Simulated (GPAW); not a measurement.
# As: what the settings do to the optical spectrum

How far do the settings move the optical read-outs of As? The cell comes from an older database entry, whose edges can differ from later determinations, mostly by under a per cent.

Main program and level: GPAW 26.7.0; DFT, PBE, plane-wave PAW (GPAW data sets), scalar-relativistic, RPA, optical limit.

The database entry behind the starting cell differs from later determinations by our own check (old inner coordinate), so it need not match the best structure at ambient conditions.

## (1) Starting point

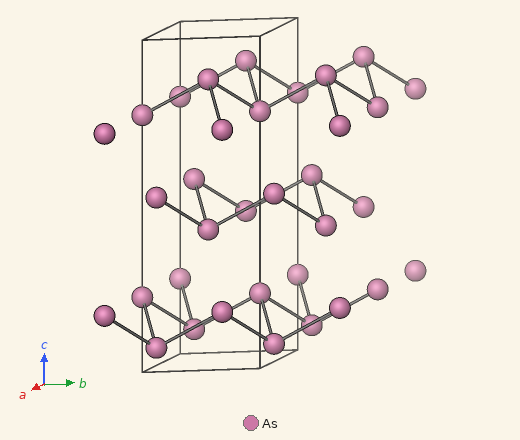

The starting structure, seen slightly off an axis (arsenic pink). 2×2×1 cells are drawn. This picture shows the conventional cell, with its axes. Bonds to atoms that aren't drawn are left out. Some periodic images of atoms are drawn too.

As a file:

```cif
data_structure
_symmetry_space_group_name_H-M 'R-3m:H'
_symmetry_Int_Tables_number 166
_cell_length_a 3.7616
_cell_length_b 3.7616
_cell_length_c 10.5422
_cell_angle_alpha 90.000
_cell_angle_beta 90.000
_cell_angle_gamma 120.000
_cell_volume 129.18
loop_
_atom_site_label
_atom_site_type_symbol
_atom_site_symmetry_multiplicity
_atom_site_Wyckoff_symbol
_atom_site_fract_x
_atom_site_fract_y
_atom_site_fract_z
_atom_site_occupancy
As1 As 6 c 0.33333 0.66667 0.89267 1
```

## (2) Ground state

First the ground state: is it a metal or has it a gap?

This step: DFT, PBE, plane-wave PAW (GPAW data sets), scalar-relativistic, ground state (GPAW 26.7.0).

The input, gs.py:

```python
from ase import Atoms
from ase.dft.bandgap import bandgap
from gpaw import GPAW, PW, FermiDirac

atoms = Atoms(['As', 'As'],
              cell=[[1.880796898681, 1.085878595728, 3.514061994505],
                    [-1.880796898681, 1.085878595728, 3.514061994505],
                    [0.000000000000, -2.171757191505, 3.514061994490]],
              scaled_positions=[[0.226000000000, 0.226000000000, 0.226000000000],
                                [0.774000000000, 0.774000000000, 0.774000000000]],
              pbc=[True, True, True])
atoms.calc = GPAW(mode=PW(450), xc='PBE', kpts={'size': (7, 7, 7), 'gamma': True},
                  occupations=FermiDirac(0.05), maxiter=150, txt='gs.txt')
print('energy (eV)', atoms.get_potential_energy())
print('Fermi level (eV)', atoms.calc.get_fermi_level())
print('valence electrons', atoms.calc.get_number_of_electrons())
print('gap (eV)', bandgap(atoms.calc, output=None)[0])
print('direct gap (eV)', bandgap(atoms.calc, direct=True, output=None)[0])
atoms.calc.write('gs.gpw')
```

The run is started by

```
OMP_NUM_THREADS=1 python gs.py
```

Numbers of over 12 decimals in the logs are rounded to 6 here.

The log of the run:

```text
__  _  _
 | _ |_)|_||  |
 |__||  | ||/\| - 26.7.0

Versions:
  Python: 3.12.14
  ASE:    3.29.0
  Numpy:  2.5.5
  Scipy:  1.18.1
  Libxc:  7.0.0

Input parameters:
  mode=PW(ecut=450.000000),
  kpts=MonkhorstPack(size=(7, 7, 7), gamma=True),
  maxiter=150,
  occupations=Occupations(name='fermi-dirac', width=0.05, fixmagmom=False),
  xc=XC(name='PBE')

Diagonalizing LCAO Hamiltonian
Converting LCAO to pw mode

       As
[...]
| band index |      eig [eV] | occ [0-2] |
|          0 |        -8.059 |     2.000 |
|          1 |         1.220 |     2.000 |
|          2 |         4.529 |     2.000 |
[...]
|          6 |         9.917 |     0.000 |
|          7 |         9.917 |     0.000 |

No gap
No difference between direct/indirect transitions

--- standard output ---
energy (eV) -9.325058
Fermi level (eV) 7.031188
valence electrons 10.0
gap (eV) 0.0
direct gap (eV) 0.0
[key lines of the parts left out:]
Converged in 7 steps
Free energy:      -9.326290
dipole moment: (-0.000000, 0.000000, -0.000024)  # |e|*Ang
```

Wall time 8 s (1 thread of Intel Xeon Platinum 8375C at 2.90GHz (Ice Lake), shared host); peak memory 0.14 GiB.

Numbers from this step:

```
energy       : -9.325 eV
Fermi energy : 7.031 eV
electrons    : 10
```

There are states at the Fermi level within the smearing, so the occupations stay smeared and the carriers get a Drude term.

## (3) Bands for the response

The response needs many more empty bands than the density does.

This step: DFT, PBE, plane-wave PAW (GPAW data sets), scalar-relativistic, bands at fixed density (GPAW 26.7.0).

The input, nscf.py:

```python
from ase.dft.bandgap import bandgap
from gpaw import GPAW, FermiDirac

calc = GPAW('gs.gpw').fixed_density(kpts={'size': (16, 16, 16), 'gamma': True}, nbands=34, convergence={'bands': 28},
                                    occupations=FermiDirac(0.05), txt='nscf.txt')
print('gap (eV)', bandgap(calc, output=None)[0])
print('direct gap (eV)', bandgap(calc, direct=True, output=None)[0])
print('top band over the Fermi level (eV)', min(calc.get_eigenvalues(kpt=k)[27] for k in range(len(calc.get_ibz_k_points()))) - calc.get_fermi_level())
calc.write('full.gpw', mode='all')
```

The run is started by

```
OMP_NUM_THREADS=1 python nscf.py
```

The log of the run:

```text
Diagonalizing LCAO Hamiltonian
Converting LCAO to pw mode
convergence criteria:
- Maximum integral of absolute [eigenst]ate change: 4e-08 eV^2 / valence electron
maximum number of iterations: 150

SCF iterations
|iter     |      energy | eigst |  dens |
|iter:   1||             | +3.44 |       |
|iter:   2||             | +1.82 |       |
|iter:   3||             | -0.10 |       |
[...]
|iter:   9||             | -6.45 |       |
|iter:  10||             | -7.10 |       |
|iter:  11||             | -7.64c|       |
SCF steps: 11
  __  _  _
 | _ |_)|_||  |
 |__||  | ||/\| - 26.7.0

Versions:
  Python: 3.12.14
  ASE:    3.29.0
  Numpy:  2.5.5
  Scipy:  1.18.1
  Libxc:  7.0.0

Input parameters:
  mode=PW(ecut=450.000000),
  convergence={'bands': 28},
  gpts=array([21, 21, 21]),
  kpts=MonkhorstPack(size=(16, 16, 16), gamma=True),
  maxiter=150,
  nbands=34,
  occupations=Occupations(name='fermi-dirac', width=0.05, fixmagmom=False),
  parallel={},
  xc=XC(name='PBE')

--- standard output ---
gap (eV) 0.0
direct gap (eV) 0.0
top band over the Fermi level (eV) 27.927047
```

Wall time 5.1 min (1 thread); peak memory 0.42 GiB.

## (4) Dielectric function, RPA

Transitions between filled and empty bands, summed over the zone, give the optical response, so mesh, band count and broadening shape it.

The induced potential is part of this response.

This step: DFT, PBE, plane-wave PAW (GPAW data sets), scalar-relativistic, RPA, optical limit (GPAW 26.7.0).

The input, df.py:

```python
from gpaw.response.df import DielectricFunction

df = DielectricFunction('full.gpw', frequencies={'type': 'nonlinear', 'domega0': 0.03, 'omega2': 8},
                        ecut=30,
                        eta=0.2,
                        nbands=28,
                        rate=0.2,
                        txt='df.txt')
for direction in ['x', 'z']:
    df.get_dielectric_function(xc='RPA', direction=direction, filename=f'df_{direction}.csv')
```

The run is started by

```
OMP_NUM_THREADS=1 python df.py
```

The log of the run:

```text
Using integrator: PointIntegrator
NonLinearFrequencyDescriptor(from 0.000 to 48.339 eV, 461 points)
Nonperiodic BCs:  [False False False]
Using integrator: PointIntegrator
NonLinearFrequencyDescriptor(from 0.000 to 48.339 eV, 461 points)
Nonperiodic BCs:  [False False False]
Using integrator: PointIntegrator

Calculating chi0 body with:
    Ground state adapter containing:
    Number of spins: 1
    Number of kpoints: 4096
    Number of irreducible kpoints: 417
    Number of completely occupied states: 4
    Number of partially occupied states: 7

[...]
Integral kind: spectral function wings

Calculating drude chi0 with:
    Number of frequency points:461
    Plasma frequency decay rate: 0.2 eV

    Ground state adapter containing:
    Number of spins: 1
    Number of kpoints: 4096
    Number of irreducible kpoints: 417
    Number of completely occupied states: 4
    Number of partially occupied states: 7

Symmetries of q_c:
    Direct symmetries (Uq -> q): 12
    Indirect symmetries (TUq -> q): 0
In total 12 allowed symmetries.

417 groups of equivalent kpoints. 89.8193359375% reduction.

Integral kind: intraband
Plasma frequency:
[[4.07-0.j 0.  -0.j 0.  +0.j]
 [0.  -0.j 4.07-0.j 0.  -0.j]
 [0.  +0.j 0.  -0.j 2.67-0.j]]
```

Wall time 65 s (1 thread); peak memory 0.21 GiB.

Numbers from this step:

- main peak of the optical conductivity above 1 eV, first axis: 3.131 eV
- centre of weight of the strongest loss peak in the window: 19.03 eV

The Im ε has structure finer than the step of the table below, so its rows give means over 2.5 eV, whole bins alone (the curve runs from 0.619 to 25.0 eV). Peaks (eV: height): E ∥ z 0.94: 25.4, 3.14: 29.3.

Im ε against photon energy; means over each step:

```csv
photon energy (eV),E ∥ x,E ∥ z
2.5,26.6,18.8
5.0,8.76,8.26
7.5,2.56,2.98
10.0,1.65,2.19
12.5,0.785,1.21
15.0,0.472,0.761
17.5,0.406,0.475
20.0,0.311,0.298
22.5,0.172,0.212
```

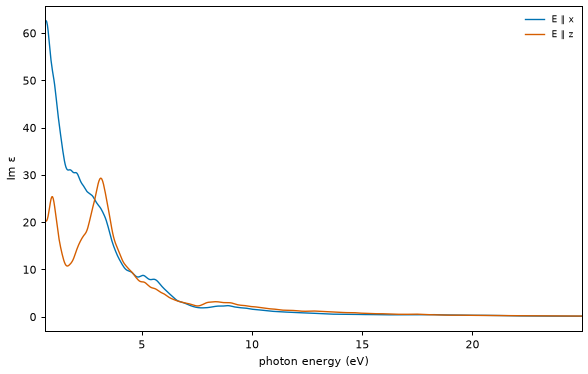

Im ε against photon energy.

## (5) Broadening, 0.5 eV

The broadening is typed; it stands in for lifetimes and for the finite mesh, and it sets peak heights.

The input, df.py:

```python
from gpaw.response.df import DielectricFunction

df = DielectricFunction('full.gpw', frequencies={'type': 'nonlinear', 'domega0': 0.03, 'omega2': 8},
                        ecut=30,
                        eta=0.5,
                        nbands=28,
                        rate=0.2,
                        txt='df.txt')
for direction in ['x']:
    df.get_dielectric_function(xc='RPA', direction=direction, filename=f'df_{direction}.csv')
```

The run is started by

```
OMP_NUM_THREADS=1 python df.py
```

The log of the run:

```text
Using integrator: PointIntegrator
NonLinearFrequencyDescriptor(from 0.000 to 48.339 eV, 461 points)
Nonperiodic BCs:  [False False False]
Using integrator: PointIntegrator
NonLinearFrequencyDescriptor(from 0.000 to 48.339 eV, 461 points)
Nonperiodic BCs:  [False False False]
Using integrator: PointIntegrator

Calculating chi0 body with:
    Ground state adapter containing:
    Number of spins: 1
    Number of kpoints: 4096
    Number of irreducible kpoints: 417
    Number of completely occupied states: 4
    Number of partially occupied states: 7

[...]
Integral kind: spectral function wings

Calculating drude chi0 with:
    Number of frequency points:461
    Plasma frequency decay rate: 0.2 eV

    Ground state adapter containing:
    Number of spins: 1
    Number of kpoints: 4096
    Number of irreducible kpoints: 417
    Number of completely occupied states: 4
    Number of partially occupied states: 7

Symmetries of q_c:
    Direct symmetries (Uq -> q): 12
    Indirect symmetries (TUq -> q): 0
In total 12 allowed symmetries.

417 groups of equivalent kpoints. 89.8193359375% reduction.

Integral kind: intraband
Plasma frequency:
[[4.07-0.j 0.  -0.j 0.  +0.j]
 [0.  -0.j 4.07-0.j 0.  -0.j]
 [0.  +0.j 0.  -0.j 2.67-0.j]]
```

Run time: 54 s. Hardware: 1 thread; peak memory 0.21 GiB.

Numbers from this step:

```
main peak of the optical conductivity above 1 eV, first axis : 3.037 eV
centre of weight of the strongest loss peak in the window    : 19.01 eV
```

The runs together. The Im ε by photon energy; read off at these points:

```csv
photon energy (eV),base run,"broadening, 0.5 eV"
2.5,26.5,23.9
5.0,8.69,8.56
7.5,1.96,2.55
10.0,1.59,1.70
12.5,0.789,0.859
15.0,0.464,0.521
17.5,0.409,0.429
20.0,0.306,0.321
22.5,0.165,0.186
```

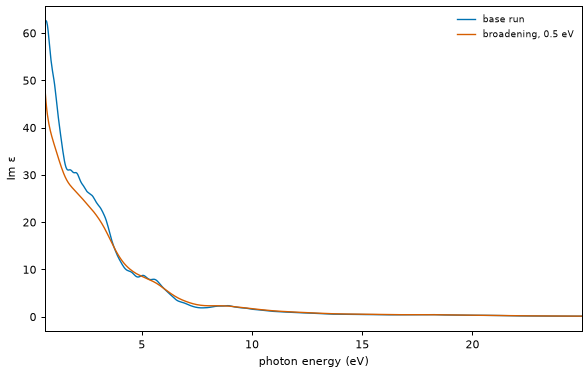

Im ε against photon energy.

The conductivity's main peak above 1 eV goes from 3.13 to 3.04 eV and the centre of weight of the strongest loss peak stays at 19.0 eV, at about the same cost with the bands' step included (this step alone took 54 s, against 65 s). The two runs hold different numbers of directions, so their times don't compare closely.

## (6) Local-field cutoff, 15 eV

The size of the dielectric matrix is changed.

The input, df.py:

```python
from gpaw.response.df import DielectricFunction

df = DielectricFunction('full.gpw', frequencies={'type': 'nonlinear', 'domega0': 0.03, 'omega2': 8},
                        ecut=15,
                        eta=0.2,
                        nbands=28,
                        rate=0.2,
                        txt='df.txt')
for direction in ['z']:
    df.get_dielectric_function(xc='RPA', direction=direction, filename=f'df_{direction}.csv')
```

The run is started by

```
OMP_NUM_THREADS=1 python df.py
```

The log of the run:

```text
Using integrator: PointIntegrator
NonLinearFrequencyDescriptor(from 0.000 to 48.339 eV, 461 points)
Nonperiodic BCs:  [False False False]
Using integrator: PointIntegrator
NonLinearFrequencyDescriptor(from 0.000 to 48.339 eV, 461 points)
Nonperiodic BCs:  [False False False]
Using integrator: PointIntegrator

Calculating chi0 body with:
    Ground state adapter containing:
    Number of spins: 1
    Number of kpoints: 4096
    Number of irreducible kpoints: 417
    Number of completely occupied states: 4
    Number of partially occupied states: 7

[...]
Integral kind: spectral function wings

Calculating drude chi0 with:
    Number of frequency points:461
    Plasma frequency decay rate: 0.2 eV

    Ground state adapter containing:
    Number of spins: 1
    Number of kpoints: 4096
    Number of irreducible kpoints: 417
    Number of completely occupied states: 4
    Number of partially occupied states: 7

Symmetries of q_c:
    Direct symmetries (Uq -> q): 12
    Indirect symmetries (TUq -> q): 0
In total 12 allowed symmetries.

417 groups of equivalent kpoints. 89.8193359375% reduction.

Integral kind: intraband
Plasma frequency:
[[4.07-0.j 0.  -0.j 0.  +0.j]
 [0.  +0.j 4.07-0.j 0.  -0.j]
 [0.  +0.j 0.  -0.j 2.67-0.j]]
```

Wall time 47 s (1 thread); peak memory 0.2 GiB.

Numbers from this step:

| Property | Result |
| --- | --- |
| centre of weight of the main loss peak, E along z | 19.46 eV |
| main peak of the conductivity above 1 eV, E along z | 3.179 eV |

The local-field cutoff is low, so local fields may not be converged.

The Im ε has structure finer than the step of the table below, so its rows give means over 2 eV, whole bins alone (the curve runs from 0.619 to 25.0 eV). Peaks (eV: height): base run 0.9: 25.4, 3.1: 29.3; local-field cutoff, 15 eV 0.9: 26.9, 3.1: 29.9.

The runs together. Table of Im ε by photon energy; means over each step:

```csv
photon energy (eV),base run,"local-field cutoff, 15 eV"
2,16.8,17.6
4,15.9,16.0
6,4.89,5.21
8,2.83,3.52
10,2.17,2.33
12,1.30,1.31
14,0.952,0.889
16,0.604,0.566
18,0.438,0.323
20,0.297,0.214
22,0.228,0.159
```

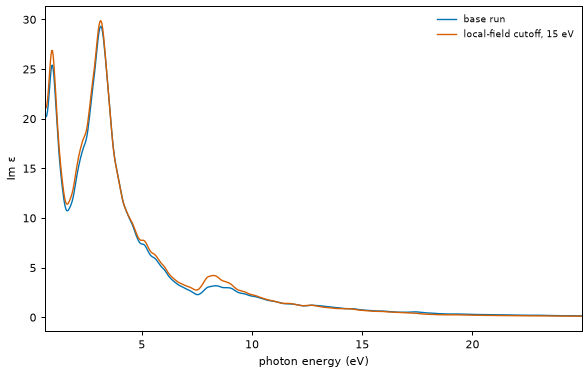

Im ε against photon energy.

## (7) Coarser mesh, 10×10×10

A change of the response mesh tests the sum over the zone.

This step: DFT, PBE, plane-wave PAW (GPAW data sets), scalar-relativistic, bands at fixed density (GPAW 26.7.0).

nscf.py: that of step 3 with these lines changed.

```diff
@@ -3,3 +3,3 @@
 
-calc = GPAW('gs.gpw').fixed_density(kpts={'size': (16, 16, 16), 'gamma': True}, nbands=34, convergence={'bands': 28},
+calc = GPAW('gs.gpw').fixed_density(kpts={'size': (10, 10, 10), 'gamma': True}, nbands=34, convergence={'bands': 28},
                                     occupations=FermiDirac(0.05), txt='nscf.txt')
```

The run is started by

```
OMP_NUM_THREADS=1 python nscf.py
```

The log of the run:

```text
Diagonalizing LCAO Hamiltonian
Converting LCAO to pw mode
convergence criteria:
- Maximum integral of absolute [eigenst]ate change: 4e-08 eV^2 / valence electron
maximum number of iterations: 150

SCF iterations
|iter     |      energy | eigst |  dens |
|iter:   1||             | +3.44 |       |
|iter:   2||             | +1.83 |       |
|iter:   3||             | -0.10 |       |
[...]
|iter:   9||             | -6.52 |       |
|iter:  10||             | -7.19 |       |
|iter:  11||             | -7.69c|       |
SCF steps: 11
  __  _  _
 | _ |_)|_||  |
 |__||  | ||/\| - 26.7.0

Versions:
  Python: 3.12.14
  ASE:    3.29.0
  Numpy:  2.5.5
  Scipy:  1.18.1
  Libxc:  7.0.0

Input parameters:
  mode=PW(ecut=450.000000),
  convergence={'bands': 28},
  gpts=array([21, 21, 21]),
  kpts=MonkhorstPack(size=(10, 10, 10), gamma=True),
  maxiter=150,
  nbands=34,
  occupations=Occupations(name='fermi-dirac', width=0.05, fixmagmom=False),
  parallel={},
  xc=XC(name='PBE')

--- standard output ---
gap (eV) 0.0
direct gap (eV) 0.0
top band over the Fermi level (eV) 27.474655
```

Wall time 91 s (1 thread); peak memory 0.22 GiB.

## (8) Dielectric function on the coarser mesh, 10×10×10

The spectrum is a sum over the zone, so the mesh is the first thing to converge.

This step: DFT, PBE, plane-wave PAW (GPAW data sets), scalar-relativistic, RPA, optical limit (GPAW 26.7.0).

The input, df.py:

```python
from gpaw.response.df import DielectricFunction

df = DielectricFunction('full.gpw', frequencies={'type': 'nonlinear', 'domega0': 0.03, 'omega2': 8},
                        ecut=30,
                        eta=0.2,
                        nbands=28,
                        rate=0.2,
                        txt='df.txt')
for direction in ['x']:
    df.get_dielectric_function(xc='RPA', direction=direction, filename=f'df_{direction}.csv')
```

The run is started by

```
OMP_NUM_THREADS=1 python df.py
```

The log of the run:

```text
Using integrator: PointIntegrator
NonLinearFrequencyDescriptor(from 0.000 to 48.339 eV, 461 points)
Nonperiodic BCs:  [False False False]
Using integrator: PointIntegrator
NonLinearFrequencyDescriptor(from 0.000 to 48.339 eV, 461 points)
Nonperiodic BCs:  [False False False]
Using integrator: PointIntegrator

Calculating chi0 body with:
    Ground state adapter containing:
    Number of spins: 1
    Number of kpoints: 1000
    Number of irreducible kpoints: 116
    Number of completely occupied states: 4
    Number of partially occupied states: 7

[...]
Integral kind: spectral function wings

Calculating drude chi0 with:
    Number of frequency points:461
    Plasma frequency decay rate: 0.2 eV

    Ground state adapter containing:
    Number of spins: 1
    Number of kpoints: 1000
    Number of irreducible kpoints: 116
    Number of completely occupied states: 4
    Number of partially occupied states: 7

Symmetries of q_c:
    Direct symmetries (Uq -> q): 12
    Indirect symmetries (TUq -> q): 0
In total 12 allowed symmetries.

116 groups of equivalent kpoints. 88.4% reduction.

Integral kind: intraband
Plasma frequency:
[[1.74+0.j 0.  -0.j 0.  -0.j]
 [0.  -0.j 1.74+0.j 0.  +0.j]
 [0.  +0.j 0.  +0.j 3.54+0.j]]
```

The job ended after 14 s (1 thread; peak memory 0.18 GiB).

Read-outs, printed or worked out from the files:

```
centre of weight of the strongest loss peak in the window : 18.44 eV
```

The sum runs over mesh points 0.20 Å⁻¹ apart with no interpolation, so peaks are partly noise of the mesh, and the Drude plasma energy, a sum over the Fermi surface, isn't converged.

The Im ε has structure finer than the step of the table below, so its rows give means over 2.5 eV, whole bins alone (the curve runs from 0.619 to 25.0 eV). Peaks (eV: height): dielectric function on the coarser mesh, 10×10×10 0.75: 32.9, 1.84: 44.6.

The runs together. The Im ε by photon energy; means over each step:

```csv
photon energy (eV),base run,"dielectric function on the coarser mesh, 10×10×10"
2.5,26.6,26.4
5.0,8.76,8.99
7.5,2.56,2.55
10.0,1.65,1.65
12.5,0.785,0.788
15.0,0.472,0.470
17.5,0.406,0.406
20.0,0.311,0.313
22.5,0.172,0.171
```

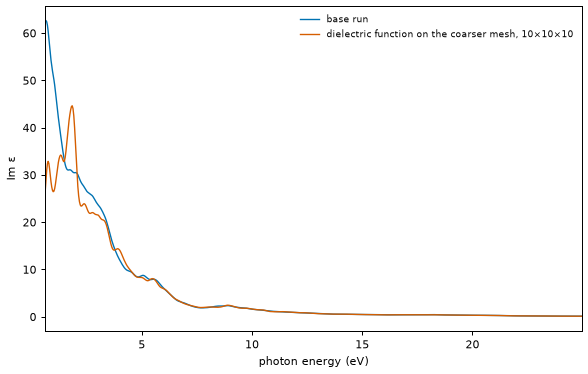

Im ε against photon energy.

The centre of weight of the strongest loss peak goes from 19.0 to 18.4 eV, in 28 % of the base run's time with the bands' step included (this step alone took 14 s, against 65 s). The two runs hold different numbers of directions, so their times don't compare closely.

## (9) Runs side by side

Missteps, static runs and runs along another axis are left out of this table.

Times include the step that made the bands; memory is that of the last step alone.

Times are for 1 thread of Intel Xeon Platinum 8375C at 2.90GHz (Ice Lake), shared host. The series side by side:

```csv
no.,run,centre of weight of the strongest loss peak in the window (eV),time,memory (GiB)
1,"dielectric function, RPA",19.03,6.2 min,0.21
2,"broadening, 0.5 eV",19.01,6 min,0.21
3,"dielectric function on the coarser mesh, 10×10×10 (k not converged)",18.44,1.7 min,0.18
```

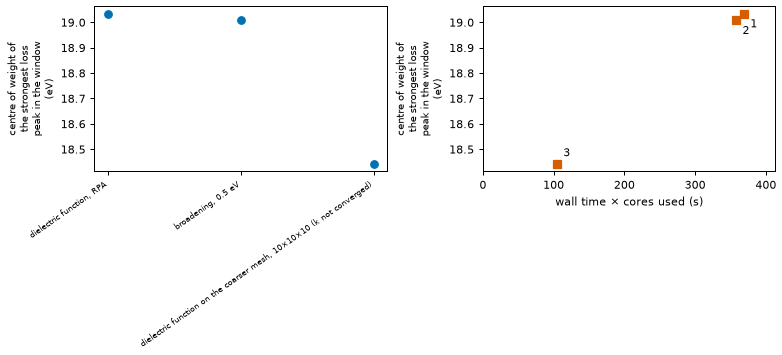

The series as plots; the last panel sets the first result against cost, with the runs numbered as in the table.

## (10) Summary of results

```json
{
 "main peak of the optical conductivity above 1 eV, first axis": "3.13 eV",
 "centre of weight of the strongest loss peak in the window, first axis": "19.0 eV"
}
```

In words: The centre of weight of the loss peak moves most in “dielectric function on the coarser mesh, 10×10×10” (-3 %). It changes by under 1 % in “broadening, 0.5 eV”. The carriers' damping of 0.2 eV is typed, not computed; it shapes the response at the lowest energies. The sum runs over mesh points, so small or evenly spaced maxima can still be ripples of the mesh. GPAW's carrier term has the form −ωp²/(ω + i·rate)², which damps like twice the rate and fails at low energy, so the curves leave the lowest energies out.

[Machine, clock and banner lines and Python warnings are left out of the logs.]

[Logs are printed without paths, hosts, clocks, repeated set-up lines and the standing remarks that a program may print on its own settings, such as how far it seeks lower states.]

[Hosts, paths, dates, database ids (printed as entryN), source tags and the programs' standing remarks are cut or masked in the printed files.]
